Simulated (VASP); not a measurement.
# TiSi2: Ti into a neighbouring Si vacancy, part 3 of 4

How hard is this move in TiSi2: Ti into a neighbouring Si vacancy? Both ends are relaxed first, then a band of images between them. The start is a computed cell from the Materials Project.

VASP 6.6.1; PBE; plane waves and PAW (Ti, Si).

So far. Step 2 (Relax the host): The run ended after 7 ionic steps, 0.009 eV below its first step, once forces and stress met EDIFFG = -0.02. Step 3 (Relax the start): The run ended after 16 ionic steps, 0.635 eV below its first step, once the forces on the free atoms met EDIFFG = -0.05.

### 4. Relax the end

The end state is relaxed in the same way, so that both ends share their errors.

Contents of INCAR:

```
SYSTEM = Ti9Si14
PREC = Normal
ENCUT = 280
EDIFF = 1E-05
NELM = 120
ISMEAR = 1
SIGMA = 0.15
LREAL = Auto
ALGO = Fast
GGA = PE
NBANDS = 69
LASPH = .TRUE.
LORBIT = 11
LWAVE = .FALSE.
LCHARG = .FALSE.
KPAR = 3
IBRION = 2
NSW = 60
ISIF = 2
EDIFFG = -0.05
POTIM = 0.4
MAXMIX = 40
ISYM = 0
```

Contents of POSCAR:

```
Ti9Si14
1.0
    0.0000000000      4.1203740922      4.3006266949
    4.7837420174      0.0000000000      8.6012533898
    4.7837420174      8.2407481844      0.0000000000
Ti Si
9 14
Direct
    0.7512167993      0.3736997783      0.3773637746
    0.7558048693      0.3726868900      0.8739232341
    0.7419710545      0.8755688859      0.3781766466
    0.7511807430      0.8762124444      0.8733276196
    0.4924533979      0.2509942570      0.2498152885
    0.4964660747      0.2502782415      0.7534167279
    0.5021749295      0.7500016889      0.2499939263
    0.4967385651      0.7514102186      0.7522531989
    0.4103157686      0.0396083337      1.2093094672
    0.4092506038      0.0420604161      0.7073598898
    0.4109384231      0.5465361818      0.2048552545
    0.4168882984      0.5443899578      0.7050849634
    0.0808474340      0.2060551250      0.0455458375
    0.0788931192      0.2089523599      0.5483782365
    0.0890086733      0.7074771007      0.0431260132
    0.0863248490      0.7051760043      0.5449658436
    0.1589811155      0.4220577966      0.0799053865
    0.1460988426      0.4212159977      0.5851553221
    0.1631823016      0.9160814563      0.0864976074
    0.1666085698      0.9147408336      0.5800302232
    0.8406026688      0.0809356994      0.4169486953
    0.8400533266      0.5795628540      0.4187426466
    0.8386402059      0.5784699873      0.9179985885
```

Contents of KPOINTS:

```
Automatic mesh
0
Gamma
5 5 5
0 0 0
```

PAW data sets: Ti and Si (PBE family, release 64).

Command:

```bash
$ mpirun -np 3 vasp_std
```

Output:

```text
[... set-up lines as in an earlier step ...]
 entering main loop
       N       E                     dE             d eps       ncg     rms          rms(c)
DAV:   1     0.359536014945E+03    0.35954E+03   -0.20731E+04  8694   0.708E+02
DAV:   2    -0.109059310992E+03   -0.46860E+03   -0.44427E+03  8694   0.215E+02
DAV:   3    -0.169532129903E+03   -0.60473E+02   -0.57226E+02 12092   0.720E+01
DAV:   4    -0.171907376384E+03   -0.23752E+01   -0.23476E+01 11316   0.149E+01
DAV:   5    -0.171951953576E+03   -0.44577E-01   -0.44503E-01 11284   0.216E+00    0.474E+01
RMM:   6    -0.156993763393E+03    0.14958E+02   -0.10604E+02  8694   0.367E+01    0.114E+01
RMM:   7    -0.160380318421E+03   -0.33866E+01   -0.27454E+01  8859   0.162E+01    0.153E+01
RMM:   8    -0.156039187969E+03    0.43411E+01   -0.73174E+00  8696   0.103E+01    0.981E+00
RMM:   9    -0.155610071330E+03    0.42912E+00   -0.23749E+00  8731   0.467E+00    0.772E+00
RMM:  10    -0.155757430831E+03   -0.14736E+00   -0.25591E+00  8907   0.449E+00    0.407E+00
RMM:  11    -0.155585912970E+03    0.17152E+00   -0.13801E+00  8809   0.477E+00    0.250E+00
RMM:  12    -0.155533236879E+03    0.52676E-01   -0.30164E-01  8869   0.155E+00    0.164E+00
RMM:  13    -0.155507598558E+03    0.25638E-01   -0.83955E-02  8986   0.823E-01    0.112E+00
RMM:  14    -0.155501191474E+03    0.64071E-02   -0.19846E-02  9090   0.385E-01    0.898E-01
RMM:  15    -0.155497274021E+03    0.39175E-02   -0.30976E-02  8698   0.557E-01    0.561E-01
RMM:  16    -0.155494635718E+03    0.26383E-02   -0.15217E-02  8910   0.369E-01    0.217E-01
RMM:  17    -0.155494499960E+03    0.13576E-03   -0.68932E-03  9169   0.193E-01    0.149E-01
RMM:  18    -0.155494420769E+03    0.79191E-04   -0.82598E-04  8925   0.927E-02    0.979E-02
RMM:  19    -0.155494434480E+03   -0.13712E-04   -0.31070E-04  9271   0.433E-02    0.654E-02
RMM:  20    -0.155494430718E+03    0.37619E-05   -0.72883E-05  7740   0.293E-02
   1 F= -.15549443E+03 E0= -.15549320E+03  d E =-.155494E+03
 curvature:   0.00 expect dE= 0.000E+00 dE for cont linesearch  0.000E+00
 trial: gam= 0.00000 g(F)=  0.403E+00 g(S)=  0.000E+00 ort = 0.000E+00 (trialstep = 0.100E+01)
 search vector abs. value=  0.403E+00
 bond charge predicted
       N       E                     dE             d eps       ncg     rms          rms(c)
DAV:   1    -0.155839470256E+03   -0.34504E+00   -0.93120E+00  9314   0.815E+00    0.160E+00
RMM:   2    -0.155829635749E+03    0.98345E-02   -0.36454E-01  8694   0.246E+00    0.172E+00
RMM:   3    -0.155817290502E+03    0.12345E-01   -0.82859E-02  8702   0.113E+00    0.117E+00
RMM:   4    -0.155807175070E+03    0.10115E-01   -0.37935E-02  8738   0.673E-01    0.550E-01
RMM:   5    -0.155804057895E+03    0.31172E-02   -0.16466E-02  8935   0.451E-01    0.225E-01
RMM:   6    -0.155804467692E+03   -0.40980E-03   -0.51263E-03  9336   0.187E-01    0.153E-01
RMM:   7    -0.155804308640E+03    0.15905E-03   -0.91578E-04  8752   0.104E-01    0.790E-02
RMM:   8    -0.155804286990E+03    0.21650E-04   -0.68997E-04  9066   0.676E-02    0.411E-02
RMM:   9    -0.155804292141E+03   -0.51505E-05   -0.15788E-04  8694   0.530E-02    0.356E-02
RMM:  10    -0.155804289757E+03    0.23835E-05   -0.52473E-05  7403   0.216E-02
   2 F= -.15580429E+03 E0= -.15580363E+03  d E =-.309859E+00
[... from here on, the cycles between the ionic steps are left out ...]
   3 F= -.15592691E+03 E0= -.15592662E+03  d E =-.432482E+00
   4 F= -.15601313E+03 E0= -.15601292E+03  d E =-.862192E-01
   5 F= -.15606148E+03 E0= -.15606137E+03  d E =-.134568E+00
   6 F= -.15611798E+03 E0= -.15611752E+03  d E =-.564976E-01
   7 F= -.15613770E+03 E0= -.15613705E+03  d E =-.762192E-01
   8 F= -.15617587E+03 E0= -.15617502E+03  d E =-.381666E-01
   9 F= -.15618755E+03 E0= -.15618662E+03  d E =-.498538E-01
  10 F= -.15620609E+03 E0= -.15620533E+03  d E =-.185406E-01
  11 F= -.15620622E+03 E0= -.15620549E+03  d E =-.186705E-01
  12 F= -.15621934E+03 E0= -.15621861E+03  d E =-.131142E-01
  13 F= -.15622100E+03 E0= -.15622029E+03  d E =-.147753E-01
  14 F= -.15622680E+03 E0= -.15622619E+03  d E =-.580414E-02
  15 F= -.15622681E+03 E0= -.15622619E+03  d E =-.581137E-02
 curvature:  -2.46 expect dE=-0.308E-02 dE for cont linesearch -0.887E-06
 trial: gam= 0.25635 g(F)=  0.125E-02 g(S)=  0.000E+00 ort = 0.593E-04 (trialstep = 0.249E+01)
 search vector abs. value=  0.192E-02
 bond charge predicted
       N       E                     dE             d eps       ncg     rms          rms(c)
DAV:   1    -0.156228432154E+03   -0.16185E-02   -0.22511E-01  8794   0.128E+00    0.146E-01
RMM:   2    -0.156228470865E+03   -0.38711E-04   -0.45964E-03  8694   0.288E-01    0.884E-02
RMM:   3    -0.156228446552E+03    0.24313E-04   -0.10948E-03  9072   0.115E-01    0.671E-02
RMM:   4    -0.156228453903E+03   -0.73508E-05   -0.27259E-04  9047   0.597E-02    0.432E-02
RMM:   5    -0.156228443590E+03    0.10313E-04   -0.63326E-05  8726   0.297E-02    0.225E-02
RMM:   6    -0.156228441455E+03    0.21346E-05   -0.22351E-05  5878   0.176E-02
  16 F= -.15622844E+03 E0= -.15622781E+03  d E =-.163141E-02
 trial-energy change:   -0.001631  1 .order   -0.001638   -0.003152   -0.000123
 step:   2.5865(harm=  2.5865)  dis= 0.00993  next Energy=  -156.228450 (dE=-0.164E-02)
 reached required accuracy - stopping structural energy minimisation
```

It took 21 min on 3 MPI ranks of Intel Xeon Platinum 8259CL at 2.50GHz (Skylake/Cascade Lake), shared host; peak memory 1.4 GiB.

Parts of OUTCAR (step 4):

```text
 Found     63 irreducible k-points:

   NELECT =      92.0000    total number of electrons

 E-fermi :   7.0738

 k-point     1 :       0.0000    0.0000    0.0000
  band No.  band energies     occupation
    ...
     42       6.5090      2.00000
     43       6.6638      2.00077
     44       6.8231      2.03966
     45       6.8589      2.06106
     46       7.0995      0.71473
     47       7.2227     -0.04874
     48       7.4352     -0.00344
     49       7.5142     -0.00027
     50       7.7674     -0.00000
     51       7.8789     -0.00000
    ...

 k-point     2 :       0.2000    0.0000    0.0000
  band No.  band energies     occupation
    ...
     43       6.5644      2.00002
     44       6.6771      2.00119
     45       6.8027      2.02831
     46       6.9722      1.90305
     47       7.1126      0.57813
     48       7.3879     -0.01164
     49       7.4970     -0.00049
     50       7.6785     -0.00000
     51       7.8628     -0.00000
     52       7.9467     -0.00000
    ...

  Total        5.8595681     -4.2835194      0.9409802      3.1583036      1.4510366      0.3010501
  in kB       27.6872649    -20.2402177      4.4462610     14.9234185      6.8563475      1.4225031
  external PRESSURE =       3.9644360 kB  Pullay stress =       0.0000000 kB

 POSITION                                       TOTAL-FORCE (eV/Angst)
 -----------------------------------------------------------------------------------
      3.64480      6.14033      6.42129         0.001526      0.015833     -0.003923
      5.99220     10.34239      6.39532        -0.002785      0.006047     -0.009386
      5.99898      6.19681     10.74002         0.010951      0.002817      0.008463
      8.28771     10.23968     10.64816         0.014891      0.004033     -0.023564
      2.51729      4.19698      4.36067         0.014167     -0.002454      0.005104
      4.79496      8.33850      4.29013         0.002470     -0.010661     -0.019224
      4.78312      4.12749      8.55132        -0.008004     -0.000369      0.015754
      7.25398      8.21770      8.57813        -0.011964     -0.010230     -0.014368
      0.99997      3.25441      2.51753         0.005984     -0.013145      0.016176
      3.55961      7.45279      2.22546        -0.008427      0.009051     -0.013012
      3.63342      3.34991      6.43437        -0.010965      0.001468      0.007800
      5.97538      7.54985      6.42167         0.007543      0.008957      0.005234
      1.17499      0.66472      2.11529        -0.003209      0.018141      0.020538
      3.50417      4.78867      2.09273         0.006283     -0.003884      0.020245
      3.62870      0.65354      6.41098        -0.002704      0.000980     -0.010998
      5.98408      4.82181      6.39367        -0.000397      0.026172     -0.001353
      2.37724      1.46018      4.23978        -0.004452     -0.004467      0.013468
      4.79874      5.51517      4.23377        -0.005274     -0.009211     -0.004046
      4.86333      1.30082      8.58266        -0.005804      0.000743      0.004384
      7.20290      5.49098      8.57423        -0.001272     -0.007112      0.011626
      2.35066      6.98830      4.37818         0.009733     -0.001981     -0.015425
      4.83258      6.92003      8.57705        -0.007341     -0.005572     -0.006797
      7.16172     11.07610      8.53607        -0.000949     -0.025156     -0.006693
 -----------------------------------------------------------------------------------
    total drift:                                0.007797     -0.007038      0.005176

  FREE ENERGIE OF THE ION-ELECTRON SYSTEM (eV)
  ---------------------------------------------------
  free  energy   TOTEN  =      -156.2284414552 eV

  energy  without entropy=     -156.2265352149  energy(sigma->0) =     -156.22780604

 total charge
# of ion       s       p       d       tot
------------------------------------------
    1        0.441   0.705   2.705   3.852
    2        0.420   0.646   2.619   3.684
    3        0.442   0.709   2.705   3.856
    4        0.453   0.694   2.649   3.795
    5        0.464   0.707   2.735   3.906
    6        0.428   0.676   2.682   3.785
    7        0.434   0.685   2.660   3.779
    8        0.419   0.656   2.615   3.690
    9        0.467   0.564   2.482   3.513
   10        0.789   0.844   0.000   1.633
   11        0.774   0.874   0.000   1.648
   12        0.772   0.857   0.000   1.630
   13        0.774   0.900   0.000   1.674
   14        0.773   0.866   0.000   1.639
   15        0.770   0.884   0.000   1.653
   16        0.773   0.873   0.000   1.646
   17        0.769   0.880   0.000   1.650
   18        0.781   0.848   0.000   1.629
   19        0.769   0.863   0.000   1.632
   20        0.780   0.865   0.000   1.645
   21        0.770   0.869   0.000   1.639
   22        0.772   0.866   0.000   1.638
   23        0.779   0.857   0.000   1.635
--------------------------------------------------
tot         14.811  18.189  23.851  56.851

[... 6 parts as in an earlier step ...]

[... 6 further parts left out ...]
```

CONTCAR:

```
Ti9Si14
   1.00000000000000
     0.0000000000000000    4.1203740921999996    4.3006266949000000
     4.7837420173999998    0.0000000000000000    8.6012533898000001
     4.7837420173999998    8.2407481843999992    0.0000000000000000
  Ti              Si
     9    14
Direct
     0.7297561221611725    0.3816752218162639    0.3802396324588390
     0.7459475325957350    0.3705600547536798    0.8820572248035781
     0.7465945482663641    0.8753607317816350    0.3786750103638313
     0.7480710758264754    0.8639418706769875    0.8685318553205901
     0.4900588712758793    0.2619514927070455    0.2642659619891798
     0.5082962690271952    0.2446314433616536    0.7577133432497304
     0.4951882046691944    0.7466001032707490    0.2532693126983974
     0.4781344106965769    0.7582449683561026    0.7581363026705236
     0.4785746194932819    0.0534056511212859    0.1556290730563429
     0.4190138275242368    0.0492300739057113    0.6948755365349564
     0.3950449675052409    0.5505510117314397    0.2089832453824942
     0.4136553254164038    0.5397697308118816    0.7093329486210953
     0.0809706298832963    0.2054431307222477    0.0401775705235479
     0.0918841982116672    0.1973630377220617    0.5351540342431322
     0.0661106912809565    0.7122985982084855    0.0462502772917935
     0.0775380592471291    0.7045725083024501    0.5463485717796976
     0.1731756267640412    0.4063381012408366    0.0906023996434995
     0.1583479733372070    0.4130534423503436    0.5900824484891795
     0.1390521989225548    0.9283116828910387    0.0883258895559196
     0.1574754046613129    0.9181206199784306    0.5875829851249146
     0.8656493807531503    0.0761913377268937    0.4151933849443639
     0.8267099487405356    0.5838309404766275    0.4263780852043295
     0.8393907472403997    0.5727267548861491    0.9243692978500624
```

The steps of the relaxation:

| step | energy less that of the first step (eV) | largest force (eV/Å) |
| --- | --- | --- |
| 1 | 0.0000 | 1.1677 |
| 2 | -0.3099 | 0.8036 |
| 3 | -0.4325 | 0.6202 |
| 4 | -0.5187 | 0.4750 |
| 5 | -0.5670 | 0.4249 |
| 6 | -0.6235 | 0.3814 |
| 7 | -0.6433 | 0.3435 |
| 8 | -0.6814 | 0.2663 |
| 9 | -0.6931 | 0.2496 |
| 10 | -0.7117 | 0.2193 |
| 11 | -0.7118 | 0.2317 |
| 12 | -0.7249 | 0.1040 |
| 13 | -0.7266 | 0.1497 |
| 14 | -0.7324 | 0.0577 |
| 15 | -0.7324 | 0.0541 |
| 16 | -0.7340 | 0.0282 |

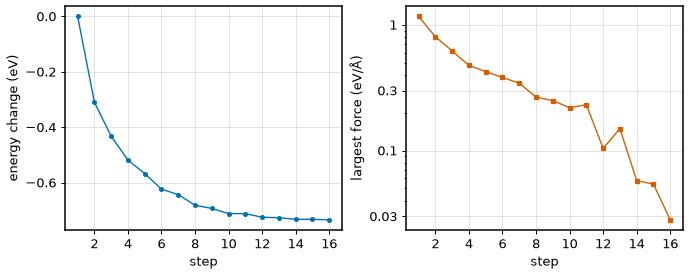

Energy and largest force along the relaxation.

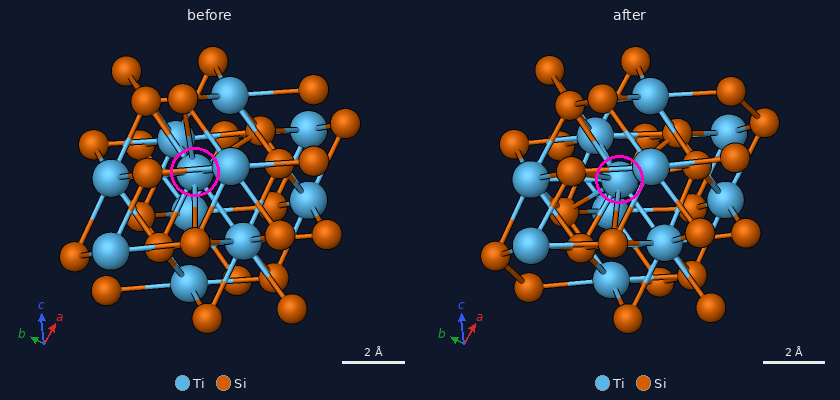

Before and after: the atoms that start within 5 Å of the centre. Ti9, which moves most, is ringed if it is among them.

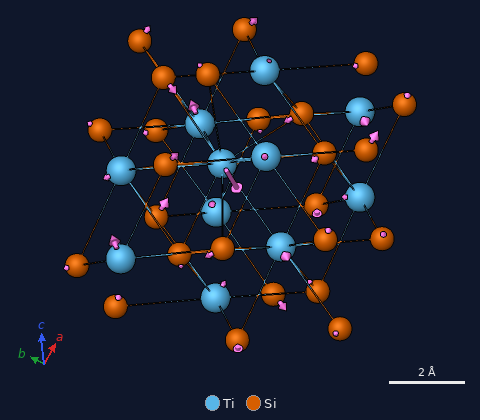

Displacements in the relaxation near the centre, exaggerated; the longest in the cell stands for 0.48 Å.

The atoms that moved most (Å):

| atom | dx | dy | dz | length |
| --- | --- | --- | --- | --- |
| Ti9 | -0.191 | -0.161 | 0.412 | 0.482 |
| Ti5 | 0.122 | 0.109 | 0.084 | 0.184 |
| Si17 | -0.024 | 0.147 | -0.074 | 0.166 |
| Ti4 | -0.082 | -0.052 | -0.119 | 0.153 |
| Si14 | -0.119 | -0.055 | -0.044 | 0.138 |
| Si10 | -0.025 | -0.063 | 0.104 | 0.124 |
| Si21 | -0.031 | 0.089 | 0.067 | 0.115 |
| Si19 | 0.067 | -0.084 | 0.001 | 0.108 |

Final coordinates:

```
Ti Si
1.0
     0.00000    4.12037    4.30063
     4.78374    0.00000    8.60125
     4.78374    8.24075    0.00000
Ti Si
9 14
Direct
  0.72976 0.38168 0.38024
  0.74595 0.37056 0.88206
  0.74659 0.87536 0.37868
  0.74807 0.86394 0.86853
  0.49006 0.26195 0.26427
  0.50830 0.24463 0.75771
  0.49519 0.74660 0.25327
  0.47813 0.75824 0.75814
  0.47857 0.05341 0.15563
  0.41901 0.04923 0.69488
  0.39504 0.55055 0.20898
  0.41366 0.53977 0.70933
  0.08097 0.20544 0.04018
  0.09188 0.19736 0.53515
  0.06611 0.71230 0.04625
  0.07754 0.70457 0.54635
  0.17318 0.40634 0.09060
  0.15835 0.41305 0.59008
  0.13905 0.92831 0.08833
  0.15748 0.91812 0.58758
  0.86565 0.07619 0.41519
  0.82671 0.58383 0.42638
  0.83939 0.57273 0.92437
```

Numbers from this step:

```
electronic steps : 121
```

The run ended after 16 ionic steps, 0.734 eV below its first step, once the forces on the free atoms met EDIFFG = -0.05.

[end of part 3 of 4]

[Lines on the potential files, build, host, timing and source positions are cut from VASP's logs without a mark.]

[Logs are printed without paths, hosts, clocks, repeated set-up lines and the standing remarks that a program may print on its own settings, such as how far it seeks lower states.]

[Hosts, paths, dates, database ids (printed as entryN), source tags and the programs' standing remarks are cut or masked in the printed files.]

[Runs that stopped without an error message from VASP are left out.]
